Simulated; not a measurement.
# Magnetic state of EuGa2 from several starts, part 2 of 2

Does EuGa2 prefer parallel or opposed moments?

Plane-wave spin-polarised DFT; first run at PBE with U = 4.8 eV on Eu f; each input names its own settings.

So far, largest site moment (μB): step 2 (start 1: ferro +) 6.96; step 3 (order 2, typed as antiferro q=(0,1/2,0) +−) 6.94.

In doubt: couplings from runs with rigid moments are approximate, which bears on exchange couplings and what follows from them.

## (4) Start 3: antiferro q=(0,1/2,1/2) +−

Level of this step: PBE with U = 4.8 eV on Eu f; plane-wave spin-polarised DFT, collinear, default PAW files, self-consistent single point.

This order needs a doubled cell of 6 atoms.

This run holds the same structure in another cell (c 4.520 → 6.270 Å, α 90.0 → 46.1°, β 90.0 → 110.3°).

Input file input.yaml:

```yaml
crystal:
  lattice:
    - [4.345, 0.0, 0.0]
    - [-4.345, 7.5257607588, 0.0]
    - [-2.1725, 3.7628803794, 4.52]
  atoms:
    - { symbol: Eu, position: [0.0, 0.0, 0.0], spin: 7.0 }
    - { symbol: Eu, position: [0.0, 0.5, 0.0], spin: -7.0 }
    - { symbol: Ga, position: [0.3333333333, 0.0833333333, 0.5] }
    - { symbol: Ga, position: [0.3333333333, 0.5833333333, 0.5] }
    - { symbol: Ga, position: [0.6666666667, 0.9166666666, 0.5] }
    - { symbol: Ga, position: [0.6666666667, 0.4166666666, 0.5] }
magnetization:
  spin_polarized: true
kpoints:
  mp_grid: { grid: [12, 12, 12] }
hamiltonian:
  xc: pbe
  hubbard: { sites: [{ species: Eu, l: f, u_eff: 4.8 }] }
scf:
  occupations: { method: fermi_dirac, width: 0.05 }
checkpoint:
  write: ground.run
  compress: false
  write_wavefunctions: false
  write_every: 100000
```

On the command line:

```bash
$ dft run input.yaml --threads 2 --pin off --max-ram 5120MiB --backend cpu --events-out ev --progress --plain --runs-dir out
```

Numbers of over 12 decimals in the logs are rounded to 6 here.

What it wrote:

```text
Eu: projections on atomic orbitals take those of the free atom [Kr 4d10] 4f7 5s2 5p6 5d0 6s2, of charge +0.00 (hamiltonian.pseudopotentials.projection_atoms); the dataset's partial waves leave at most 1.0e-3 of an orbital's norm unspanned inside its sphere
Ga: projections on atomic orbitals take those of the free atom [Ar] 3d10 4s2 4p1, of charge +0.00 (hamiltonian.pseudopotentials.projection_atoms); the dataset's partial waves leave at most 1.1e-6 of an orbital's norm unspanned inside its sphere
Engine: dft, aarch64-unknown-linux-gnu
Pseudopotentials: kind: paw
[...]
SCF iter   8: F=—  HF=-32667.726479 eV  |F-HF|=—  |Δ(HF+E_count)|=   2.43e-5  Δρ=2.71e-4 (↑2.69e-4 ↓2.71e-4)  dr2=2.02e-4  dr2_m=3.65e-5  M=-0.000 μB ∫|m|=14.328 μB  β_m=0.96  ethr=1.25e-6  ⟨swp⟩=3.8  Hψ=71065  notcnv=0  defer=11
SCF iter   9: F=—  HF=-32667.726454 eV  |F-HF|=—  |Δ(HF+E_count)|=   2.53e-5  Δρ=5.95e-5 (↑5.95e-5 ↓5.35e-5)  dr2=8.95e-6  dr2_m=2.18e-6  M=0.000 μB ∫|m|=14.329 μB  β_m=0.98  ethr=2.35e-7  ⟨swp⟩=2.3  Hψ=68522  notcnv=0  defer=1
Initial density: handed on by an earlier stage of this run
```

The job ended after 4.9 min (2 threads of Arm Neoverse V2, shared host; peak memory 3.7 GiB).

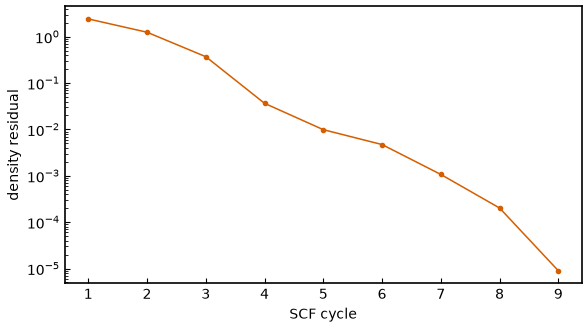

Residual by cycle in this run.

The run was cut off at its time limit.

After 9 cycles the residual stands at 9.0e-6.

## (5) Order 4, typed as antiferro q=(0,0,1/2) +−

A self-consistent run from these starting moments shows which magnetic state they lead to.

This order needs a doubled cell of 6 atoms.

This run holds the same structure in another cell (b 8.690 → 4.345 Å, c 4.520 → 9.040 Å).

input.yaml, the sections that differ from step 4:

```yaml
crystal:
  lattice:
    - [4.345, 0.0, 0.0]
    - [-2.1725, 3.7628803794, 0.0]
    - [0.0, 0.0, 9.04]
  atoms:
    - { symbol: Eu, position: [0.0, 0.0, 0.0], spin: 7.0 }
    - { symbol: Eu, position: [0.0, 0.0, 0.5], spin: -7.0 }
    - { symbol: Ga, position: [0.3333333333, 0.6666666667, 0.25] }
    - { symbol: Ga, position: [0.3333333333, 0.6666666667, 0.75] }
    - { symbol: Ga, position: [0.6666666667, 0.3333333333, 0.25] }
    - { symbol: Ga, position: [0.6666666667, 0.3333333333, 0.75] }
kpoints:
  mp_grid: { grid: [12, 12, 5] }
# magnetization, hamiltonian, scf, checkpoint: as in step 4
```

What it wrote:

```text
[...]
Crystal: 6 atoms, lattice volume = 147.801 Å³
Basis set: ecut = 420 eV, 2905 PW (Γ)
Bands: 61, of which v1, the nominal top of the filled ones, is band 43 counted from 1 (42 counted from 0)
Symmetry: 24 space group operations
[...]
k-points: 57 of 720
[...]
k-point 1 ↑: bands = [... 39 lower, 9.6244, 9.6244, 10.5035, 10.5035, 10.7178, 10.9278, 11.1332, 11.6324, ... 14 higher]
  k-point 2 ↑: bands = [... 39 lower, 9.7935, 9.7935, 10.2042, 10.2042, 10.8037, 11.0021, 11.7188, 11.8734, ... 14 higher]
  k-point 56 ↓: bands = [... 39 lower, 8.3271, 8.3621, 9.4633, 9.4633, 9.8316, 9.8316, 13.5306, 13.7814, ... 14 higher]
Occupation matrices written to <dir>
[key lines of the parts left out:]
SCF converged after 16 iterations (9 of them in the search for the orbital order of the open f shells)
Magnetization: -0.0001 μB (42.9999 up, 43.0001 down)
Free energy (F): -32667.720094 eV
Fermi energy:    9.613268 eV
```

Elapsed: 98 s, on 2 threads; peak memory 1.1 GiB.

The run ends antiferromagnetic, with moments up to 6.94 μB, 3.37 meV an atom above the first run in free energy.

## (6) Ranking

Lowest of the starts tried; no proof of the ground state. Ranking, by row:

```csv
typed order,final state,order kept,energy over the lowest (meV an atom),energy (meV a magnetic atom),largest moment (μB),net moment (μB a cell),atoms
ferro +,ferromagnetic,yes,0,0,6.962,7.263,3
"antiferro q=(0,1/2,0) +-",antiferromagnetic,yes,1.551,4.654,6.945,0,6
"antiferro q=(0,0,1/2) +-",antiferromagnetic,yes,3.368,10.1,6.938,0,6
```

## (7) Against a Heisenberg model

Couplings from a run on the lowest state (rigid moments), the nearest shells, then any above a tenth of the largest J:

| pair | distance (Å) | mean J (meV) | range within the shell (meV) |
| --- | --- | --- | --- |
| Eu–Eu | 4.34 | 0.453 | 0 |
| Eu–Eu | 4.52 | 0.802 | 0 |
| Eu–Eu | 6.27 | -0.00528 | 0 |
| Eu–Eu | 7.53 | -0.0560 | 0 |
| Eu–Eu | 8.69 | -0.0203 | 0 |
| Eu–Eu | 8.78 | 0.0965 | 0 |
| Eu–Eu | 9.04 | 0.0143 | 0 |
| Eu–Eu | 9.80 | 0.00727 | 0 |

With E = −Σ J e·e over ordered pairs, summed pair by pair out to 11.50 Å, the orders cost (meV a magnetic atom):

```csv
typed order,self-consistent,from the couplings
ferro +,0.0,0.0
"antiferro q=(0,1/2,0) +-",4.7,4.6
"antiferro q=(0,0,1/2) +-",10.1,5.6
```

## (8) Results

| Property | Result |
| --- | --- |
| lowest state found | ferromagnetic (typed ferro +) |
| largest site moment in that state | 6.96 μB |
| net moment a cell in that state | 7.26 μB |
| next state | antiferromagnetic, 4.65 meV a magnetic atom higher |

In words: Of the runs that finished, the ferromagnetic state from the start «ferro +» lies lowest, with moments up to 6.96 μB, 4.7 meV a magnetic atom below the next, an antiferromagnetic state. The moments on Eu change by no more than 1 % between the orders, so they keep their size. The couplings rank the orders as the self-consistent runs do; the largest miss is 4.53 meV, on an order at 10.1 meV. Not in the ranking, since the run did not finish: «antiferro q=(0,1/2,1/2) +−».

To bear in mind: Only free energies at a smearing of 0.05 eV are compared; with states at the Fermi level the differences shift at zero width. Only 3 distinct end states were reached, which is no proof of the ground state: further patterns and wavevectors are not in the ranking. The cell is a database entry; whether it is the phase that this substance takes at low temperature was not checked, so the results belong to this structure alone. The 4f shell is half filled, so it carries no orbital moment to first order.

[Logs and program files are shortened in this print: banners, set-up blocks, solver, clock and traceback lines can be left out without a mark of their own.]

[Logs are printed without paths, hosts, clocks, repeated set-up lines and the standing remarks that a program may print on its own settings, such as how far it seeks lower states.]

[Hosts, paths, dates, database ids (printed as entryN), source tags and the programs' standing remarks are cut or masked in the printed files.]

[Where a cell is said to come from a database of computed structures, the database is the Materials Project.]
